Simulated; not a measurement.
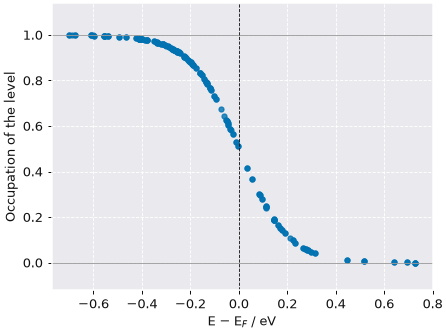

Occupations of the one-electron levels of the k mesh against their energy, from a run on SmCu₅, space group P6/mmm (No. 191), 6 atoms in the cell, with the program.

Q: Name the smearing function and its width.

A: Fermi-Dirac smearing with a width of 0.1 eV. The occupations stay between 0 and 1 and have long exponential tails; the slope at the Fermi level is 1/(4 × width).

The run behind this (6 atoms in its input) took 51 s of wall time on one thread of Intel Xeon 6975P-C (Granite Rapids). The host was shared, so the time is rough. The program was a development build.
